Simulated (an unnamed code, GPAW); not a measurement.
# Optical response of a layer of ZnCl2 (model structure), part 2 of 2

A sheet has no bulk dielectric constant, so the results for ZnCl2 (model structure) are given per area. The cell was made here by substitution or stacking, whether or not such a phase is known. The cell is first relaxed with the unnamed code.

GPAW 26.7.0; DFT, RPBE, plane-wave PAW (GPAW data sets), scalar-relativistic, RPA, optical limit.

So far: Set-up; Relaxation.

### Step 3. Ground state

The self-consistent density comes first; it also tells whether there is a gap, which decides the occupations and the need for a Drude term.

This step: DFT, RPBE, plane-wave PAW (GPAW data sets), scalar-relativistic, ground state (GPAW 26.7.0).

The cell differs from the one that the last finished run ended in (c 29.223 → 18.875 Å).

The input, gs.py:

```python
from ase import Atoms
from ase.dft.bandgap import bandgap
from gpaw import GPAW, PW, FermiDirac

atoms = Atoms(['Zn', 'Cl', 'Cl'],
              cell=[[3.824533553100, 0.000000000000, 0.000000000000],
                    [0.000000000000, 3.824533553100, 0.000000000000],
                    [0.000000000000, 0.000000000000, 18.874857450000]],
              scaled_positions=[[0.000000000000, 0.000000000000, 0.500000000000],
                                [0.500000000000, 0.000000000000, 0.428750068900],
                                [0.000000000000, 0.500000000000, 0.571249931100]],
              pbc=[True, True, False])
atoms.calc = GPAW(mode=PW(500), xc='RPBE', kpts={'size': (6, 6, 1), 'gamma': True},
                  occupations=FermiDirac(0.05), maxiter=150, txt='gs.txt')
print('energy (eV)', atoms.get_potential_energy())
print('Fermi level (eV)', atoms.calc.get_fermi_level())
print('valence electrons', atoms.calc.get_number_of_electrons())
print('gap (eV)', bandgap(atoms.calc, output=None)[0])
print('direct gap (eV)', bandgap(atoms.calc, direct=True, output=None)[0])
atoms.calc.write('gs.gpw')
```

Launch:

```
> OMP_NUM_THREADS=1 python gs.py
```

Numbers of over 12 decimals in the logs are rounded to 6 here.

What it wrote:

```text
__  _  _
 | _ |_)|_||  |
 |__||  | ||/\| - 26.7.0

Versions:
  Python: 3.12.14
  ASE:    3.29.0
  Numpy:  2.5.5
  Scipy:  1.18.1
  Libxc:  7.0.0

Input parameters:
  mode=PW(ecut=500.0),
  kpts=MonkhorstPack(size=(6, 6, 1), gamma=True),
  maxiter=150,
  occupations=Occupations(name='fermi-dirac', width=0.05, fixmagmom=False),
  xc=XC(name='RPBE')

Diagonalizing LCAO Hamiltonian
Converting LCAO to pw mode
   .--------.
  /|        |
 * |        |
 | |        |
 | |        |
 | |        |
 | |        |
 | |        |
 | |        |
 | |        |
 | |        |
 |Cl        |
 | |        |
 Zn|        |
 | |        |
 | | Cl     |
 | |        |
 | |        |
 | |        |
 | |        |
 | |        |
 | |        |
 | |        |
 | .--------.
 |/        /
 *--------*

Atoms  # Å, Bohr magnetons
|   | symbol |        x |        y |         z |    initial magnetic moments |
| 0 |     Zn | 0.000000 | 0.000000 |  9.437429 | ( 0.0000,  0.0000,  0.0000) |
| 1 |     Cl | 1.912267 | 0.000000 |  8.092596 | ( 0.0000,  0.0000,  0.0000) |
| 2 |     Cl | 0.000000 | 1.912267 | 10.782261 | ( 0.0000,  0.0000,  0.0000) |

Unit cell  # Å
| periodic |        x |        y |         z |   lengths |    angles |
|      yes | 3.824534 | 0.000000 |  0.000000 |  3.824534 | 90.000000 |
|      yes | 0.000000 | 3.824534 |  0.000000 |  3.824534 | 90.000000 |
|       no | 0.000000 | 0.000000 | 18.874857 | 18.874857 | 90.000000 |

Number of symmetries: 8
Symmetry operations  # r_c * U_cc + t_c -> r_c
|   | kind |            matrix            |
| 0 |  E   |  1, 0, 0,  0, 1, 0,  0, 0, 1 |
| 1 |  σ   |  1, 0, 0,  0,-1, 0,  0, 0, 1 |
| 2 |  C2  |  0, 1, 0,  1, 0, 0,  0, 0,-1 |
| 3 |  S4  |  0, 1, 0, -1, 0, 0,  0, 0,-1 |
| 4 |  S4  |  0,-1, 0,  1, 0, 0,  0, 0,-1 |
| 5 |  C2  |  0,-1, 0, -1, 0, 0,  0, 0,-1 |
| 6 |  σ   | -1, 0, 0,  0, 1, 0,  0, 0, 1 |
| 7 |  C2  | -1, 0, 0,  0,-1, 0,  0, 0, 1 |

BZ-sampling:
  Number of BZ points: 36
  Number of IBZ points: 10

  Monkhorst-Pack size: [6, 6, 1]
  Monkhorst-Pack shift: [0.083333, 0.083333, 0.0]

K-points  # in reciprocal-cell coordinates
|   |                                coordinates |     weight |
| 0 | (  0.00000000,   0.00000000,   0.00000000) | 0.02777778 |
| 1 | (  0.16666667,   0.00000000,   0.00000000) | 0.11111111 |
| 2 | (  0.16666667,   0.16666667,   0.00000000) | 0.11111111 |
| 3 | (  0.33333333,   0.00000000,   0.00000000) | 0.11111111 |
| 4 | (  0.33333333,   0.16666667,   0.00000000) | 0.22222222 |
| 5 | (  0.33333333,   0.33333333,   0.00000000) | 0.11111111 |
| 6 | (  0.50000000,   0.00000000,   0.00000000) | 0.05555556 |
| 7 | (  0.50000000,   0.16666667,   0.00000000) | 0.11111111 |
| 8 | (  0.50000000,   0.33333333,   0.00000000) | 0.11111111 |
| 9 | (  0.50000000,   0.50000000,   0.00000000) | 0.02777778 |

Plane wave coefficients: 7060
Cutoff: 500.0 eV

Spin-components: 1 (collinear spins)
Bands:           17
Projectors:      16
Spin-degeneracy: 2
Datatype:        complex128

Parallelization:
  kpt:    1
  domain: 1
  band:   1

Density:
  Valence electrons: 26.0
  Components: 1
  Grid points: [20 20 98]
  Charge: 0.0  # |e|

Potential:
  Grid points: [20 20 98]

species:
  Zn:
    name:    Zinc
    id:
    Z:       30.0
    valence: 12
    core:    18
    charge:  0.0  # [|e|]
    compensation charges:
      type: gauss
      rc: 0.37  # [Å]
      lmax: 2
    cutoffs:
      filter: 2.14  # [Å]
      core: 2.28  # [Å]
    projectors
    | kind |    occ | energy [eV] | rcut [Å] |
    |   4s |  2.000 |      -5.882 |    1.286 |
    |   4p |  0.000 |      -1.115 |    1.270 |
    |   3d | 10.000 |     -10.078 |    1.180 |
    |    s |        |      21.329 |    1.286 |
    |    p |        |      26.096 |    1.270 |
    |    d |        |      17.133 |    1.180 |

    Using partial waves for Zn as LCAO basis

  Cl:
    name:    Chlorine
    id:
    Z:       17.0
    valence: 7
    core:    10
    charge:  0.0  # [|e|]
    compensation charges:
      type: gauss
      rc: 0.25  # [Å]
      lmax: 2
    cutoffs:
      filter: 1.40  # [Å]
      core: 1.49  # [Å]
    projectors
    | kind |    occ | energy [eV] | rcut [Å] |
    |   3s |  2.000 |     -20.687 |    0.794 |
    |   3p |  5.000 |      -8.572 |    0.794 |
    |    s |        |       6.524 |    0.794 |
    |    p |        |      18.639 |    0.794 |
    |    d |        |       0.000 |    0.794 |

    Using partial waves for Cl as LCAO basis

Reference energy: -73984.949555  # eV

eigensolver:
  PPCG
  Converge bands: occupied
  niter=2

density mixing:
  MSR1-Mixer
  Pratt-step length: 0.05
  Maximum mixing coefficient: 0.75
  Old densities: 10
  SVD Regularization: 0.005
  Good broyden scale: 1.0
  Trust region scale: 1.0
  Backstep threshold: 4.0
  History deletion threshold: 6.0
  Fourier metric: weight=20.0, sigma=0.015

occupation numbers:
  Fermi-Dirac:
    width: 0.0500  # eV

poisson solver:
  ecut: 4000.0  # eV

xc functional:
  name: RPBE with 2 nearest neighbor stencil

convergence criteria:
- Maximum [total energy] change in last 3 cyles: 0.0005 eV / valence electron
- Maximum integral of absolute [dens]ity change: 0.0001 electrons / valence electron
- Maximum integral of absolute [eigenst]ate change: 4e-08 eV^2 / valence electron
maximum number of iterations: 150

SCF iterations
|iter     |      energy | eigst |  dens |
|iter:   1||   -8.118677 | -0.12 |       |
|iter:   2||   -8.008886 | -1.09 | -1.20 |
|iter:   3||   -7.567734 | -0.98 | -1.25 |
|iter:   4||   -7.561892 | -2.30 | -1.72 |
|iter:   5||   -7.564154c| -3.03 | -2.21 |
|iter:   6||   -7.564921c| -3.69 | -2.63 |
|iter:   7||   -7.564984c| -4.23 | -3.36 |
|iter:   8||   -7.565001c| -4.89 | -3.67 |
|iter:   9||   -7.565002c| -5.06 | -4.36c|
|iter:  10||   -7.565002c| -5.80 | -4.78c|
|iter:  11||   -7.565002c| -6.43 | -5.46c|
|iter:  12||   -7.565002c| -6.85 | -5.92c|
|iter:  13||   -7.565002c| -7.15 | -6.53c|
|iter:  14||   -7.565002c| -7.72c| -6.68c|

Converged in 14 steps
Energy contributions relative to reference atoms: (reference = -73984.949555)

Energy contributions:
  Kinetic:          14.365645
  Coulomb:         -12.972150
  Zero:              0.016501
  External:          0.000000
  Xc:               -8.974998
  Entropy:          -0.000000
  Spinorbit:         0.000000
  ----------------------------
  Free energy:      -7.565002
  Extrapolated:     -7.565002

dipole moment: (-21.419475, -21.419475, 0.000021)  # |e|*Ang

Fermi level: -3.263
Eigenvalues  # (at kpt = [0.000, 0.000, 0.000])
| band index |      eig [eV] | occ [0-2] |
|          0 |       -19.156 |     2.000 |
|        ... |               |           |
|          5 |       -10.374 |     2.000 |
|          6 |       -10.130 |     2.000 |
|          7 |        -8.073 |     2.000 |
|          8 |        -6.832 |     2.000 |
|          9 |        -6.832 |     2.000 |
|         10 |        -6.053 |     2.000 |
|         11 |        -5.669 |     2.000 |
|         12 |        -5.669 |     2.000 |
|         13 |        -1.474 |     0.000 |
|         14 |         0.543 |     0.000 |
|         15 |         1.738 |     0.000 |
|         16 |         2.502 |     0.000 |

Gap: 4.195 eV
Transition (v -> c):
  (s=0, k=1, n=12, [0.17, 0.00, 0.00]) -> (s=0, k=0, n=13, [0.00, 0.00, 0.00])
Direct/indirect transitions are different
Direct gap: 4.195 eV
Transition at: (s=0, k=0, n=12, [0.00, 0.00, 0.00])
vacuum-level: 2.163  # V

--- standard output ---
energy (eV) -7.565002
Fermi level (eV) -3.263405
valence electrons 26.0
gap (eV) 4.195044
direct gap (eV) 4.195293
```

This step gave:

```
energy                 : -7.565 eV
Fermi energy           : -3.263 eV
gap on the k-mesh      : 4.195 eV
direct gap on the mesh : 4.195 eV
electrons              : 26
```

There is a gap, 4.20 eV on this mesh (points off the mesh can give less), so no carriers' term is needed.

### Step 4. Bands for the response

At the fixed density, many empty bands are solved on the mesh of the response, since the spectrum sums over them.

This step: DFT, RPBE, plane-wave PAW (GPAW data sets), scalar-relativistic, bands at fixed density (GPAW 26.7.0).

The input, nscf.py:

```python
from ase.dft.bandgap import bandgap
from gpaw import GPAW, FermiDirac

calc = GPAW('gs.gpw').fixed_density(kpts={'size': (18, 18, 1), 'gamma': True}, nbands=62, convergence={'bands': 56},
                                    occupations=FermiDirac(0.001), txt='nscf.txt')
print('gap (eV)', bandgap(calc, output=None)[0])
print('direct gap (eV)', bandgap(calc, direct=True, output=None)[0])
print('top band over the Fermi level (eV)', min(calc.get_eigenvalues(kpt=k)[55] for k in range(len(calc.get_ibz_k_points()))) - calc.get_fermi_level())
calc.write('full.gpw', mode='all')
```

Launch:

```
> OMP_NUM_THREADS=1 python nscf.py
```

What it wrote:

```text
Diagonalizing LCAO Hamiltonian
Converting LCAO to pw mode
convergence criteria:
- Maximum integral of absolute [eigenst]ate change: 4e-08 eV^2 / valence electron
maximum number of iterations: 150

SCF iterations
|iter     |      energy | eigst |  dens |
|iter:   1||             | +3.95 |       |
|iter:   2||             | +2.64 |       |
|iter:   3||             | +2.01 |       |
|iter:   4||             | +1.39 |       |
|iter:   5||             | +0.87 |       |
|iter:   6||             | +0.03 |       |
|iter:   7||             | -0.55 |       |
|iter:   8||             | -1.33 |       |
|iter:   9||             | -1.94 |       |
|iter:  10||             | -2.65 |       |
|iter:  11||             | -3.27 |       |
|iter:  12||             | -3.93 |       |
|iter:  13||             | -4.56 |       |
|iter:  14||             | -5.20 |       |
|iter:  15||             | -5.90 |       |
|iter:  16||             | -6.55 |       |
|iter:  17||             | -7.13 |       |
|iter:  18||             | -8.13c|       |
SCF steps: 18
  __  _  _
 | _ |_)|_||  |
 |__||  | ||/\| - 26.7.0

Versions:
  Python: 3.12.14
  ASE:    3.29.0
  Numpy:  2.5.5
  Scipy:  1.18.1
  Libxc:  7.0.0

Input parameters:
  mode=PW(ecut=500.0),
  convergence={'bands': 56},
  gpts=array([20, 20, 98]),
  kpts=MonkhorstPack(size=(18, 18, 1), gamma=True),
  maxiter=150,
  nbands=62,
  occupations=Occupations(name='fermi-dirac', width=0.001, fixmagmom=False),
  parallel={},
  xc=XC(name='RPBE')

--- standard output ---
gap (eV) 4.194884
direct gap (eV) 4.195293
top band over the Fermi level (eV) 17.943105
```

### Step 5. Dielectric function, RPA

Transitions between filled and empty bands, summed over the zone, give the optical response, so mesh, band count and broadening shape it.

The induced potential is part of this response.

This step: DFT, RPBE, plane-wave PAW (GPAW data sets), scalar-relativistic, RPA, optical limit (GPAW 26.7.0).

The input, df.py:

```python
from gpaw.response.df import DielectricFunction

df = DielectricFunction('full.gpw', frequencies={'type': 'nonlinear', 'domega0': 0.03, 'omega2': 8},
                        ecut=30,
                        eta=0.05,
                        nbands=56,
                        truncation='2D',
                        txt='df.txt')
for direction in ['x', 'z']:
    df.get_polarizability(xc='RPA', direction=direction, filename=f'df_{direction}.csv')
```

Launch:

```
> OMP_NUM_THREADS=1 python df.py
```

What it wrote:

```text
Using integrator: PointIntegrator
NonLinearFrequencyDescriptor(from 0.000 to 35.512 eV, 418 points)
Nonperiodic BCs:  [False False  True]
Using integrator: PointIntegrator
NonLinearFrequencyDescriptor(from 0.000 to 35.512 eV, 418 points)
Nonperiodic BCs:  [False False  True]

Calculating chi0 body with:
    Ground state adapter containing:
    Number of spins: 1
    Number of kpoints: 324
    Number of irreducible kpoints: 55
    Number of completely occupied states: 13
    Number of partially occupied states: 13

    Linear response parametrization:
    q_c: [0.0, 0.0, 0.0]
    Number of frequency points: 418
    Planewave cutoff: 30.0
    Number of bands: 56
    Number of planewaves: 105
    Broadening (eta): 0.05

Integrating chi0 body.

Symmetries of q_c:
    Direct symmetries (Uq -> q): 8
    Indirect symmetries (TUq -> q): 8
In total 16 allowed symmetries.

55 groups of equivalent kpoints. 83.024691% reduction.

Integral kind: spectral function

Calculating chi0 optical extensions with:
    Ground state adapter containing:
    Number of spins: 1
    Number of kpoints: 324
    Number of irreducible kpoints: 55
    Number of completely occupied states: 13
    Number of partially occupied states: 13

    Linear response parametrization:
    Number of frequency points: 418
    Planewave cutoff: 30.0
    Number of bands: 56
    Number of planewaves: 105
    Broadening (eta): 0.05
Integrating chi0 head and wings.

Symmetries of q_c:
    Direct symmetries (Uq -> q): 8
    Indirect symmetries (TUq -> q): 8
In total 16 allowed symmetries.

55 groups of equivalent kpoints. 83.024691% reduction.

Integral kind: spectral function wings
```

Read-outs, printed or worked out from the files:

- static polarisability along x: 0.7922 Å

The absorbance of the free sheet, E ∥ x has structure finer than the step of the table below, so its rows give means over 1 eV, whole bins alone (the curve runs from 0 to 17.9 eV). Peaks (eV: height): 6.1: 7.99, 6.5: 5.85, 8.6: 8.12, 9.8: 6.80, 10.5: 7.61, 11.5: 8.54, 13.0: 6.05.

Sum at mesh points, not converged in k; values under the direct gap are tails of Lorentzian lines. The absorbance of the free sheet, E ∥ x by photon energy; means over each step:

| photon energy (eV) | absorbance of the free sheet, E ∥ x (%) |
| --- | --- |
| 1 | 9.7e-4 |
| 2 | 0.00442 |
| 3 | 0.0154 |
| 4 | 0.426 |
| 5 | 1.55 |
| 6 | 4.41 |
| 7 | 3.00 |
| 8 | 4.90 |
| 9 | 5.41 |
| 10 | 6.24 |
| 11 | 7.15 |
| 12 | 5.75 |
| 13 | 5.43 |
| 14 | 5.10 |
| 15 | 3.86 |
| 16 | 3.13 |
| 17 | 3.05 |

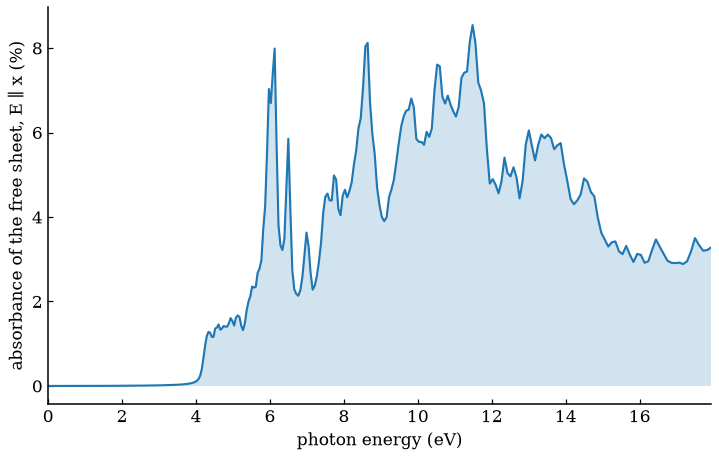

Absorbance of the free sheet, E ∥ x against photon energy.

The Im polarisability per area has structure finer than the step of the table below, so its rows give means over 1 eV, whole bins alone (the curve runs from 0 to 17.9 eV). Peaks (eV: height): E ∥ x 6.1: 2.23, 6.5: 1.50, 7.0: 0.847, 8.6: 1.61, 11.5: 1.28; E ∥ z 12.1: 0.241, 13.8: 0.405, 14.5: 0.390, 16.2: 0.432, 17.7: 0.444.

Sum at mesh points, not converged in k; values under the direct gap are tails of Lorentzian lines. Im polarisability per area against photon energy; means over each step:

| photon energy (eV) | E ∥ x (Å) | E ∥ z (Å) |
| --- | --- | --- |
| 1 | 0.00139 | 1.4e-4 |
| 2 | 0.00336 | 3.0e-4 |
| 3 | 0.00785 | 5.5e-4 |
| 4 | 0.158 | 0.00157 |
| 5 | 0.493 | 0.0251 |
| 6 | 1.21 | 0.0487 |
| 7 | 0.695 | 0.0558 |
| 8 | 1.01 | 0.0494 |
| 9 | 1.01 | 0.0947 |
| 10 | 1.05 | 0.109 |
| 11 | 1.10 | 0.117 |
| 12 | 0.806 | 0.180 |
| 13 | 0.694 | 0.218 |
| 14 | 0.606 | 0.358 |
| 15 | 0.422 | 0.301 |
| 16 | 0.317 | 0.374 |
| 17 | 0.290 | 0.405 |

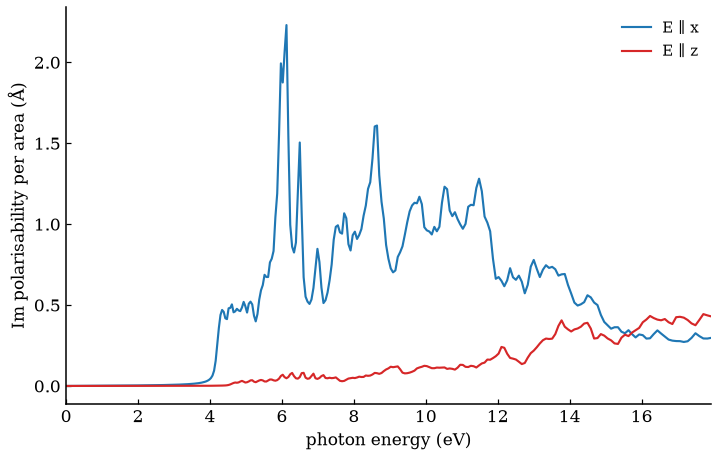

Im polarisability per area against photon energy.

### Step 6. Summary of results

| Item | Value |
| --- | --- |
| static polarisability along x | 0.792 Å |

What this shows: At this level (RPBE, RPA) the ZnCl2 sheet has a static in-plane polarisability of 0.79 Å and absorbs 0.0 % of green light at normal incidence. On the mesh the gap is 4.19 eV and the least direct gap 4.20 eV. Excitons and phonon-assisted transitions are missing; RPBE gaps are as a rule too small, which pulls the onset down and the polarisability up. The curves end at 18 eV, about where the summed bands run out. GPAW gives the polarisability directly, with the Coulomb interaction cut off across the sheet. In this version of GPAW the matrix elements of the optical limit are incomplete, which can lower ε − 1 by up to a tenth where first-row anions or d states rule, and shift it by more in d metals. The sum runs over mesh points 0.09 Å⁻¹ apart with no interpolation, so peaks are partly noise of the mesh and static values carry its error.

[Machine, clock and banner lines and Python warnings are left out of the logs.]

[Logs are printed without paths, hosts, clocks, repeated set-up lines and the standing remarks that a program may print on its own settings, such as how far it seeks lower states.]

[Hosts, paths, dates, database ids (printed as entryN), source tags and the programs' standing remarks are cut or masked in the printed files.]
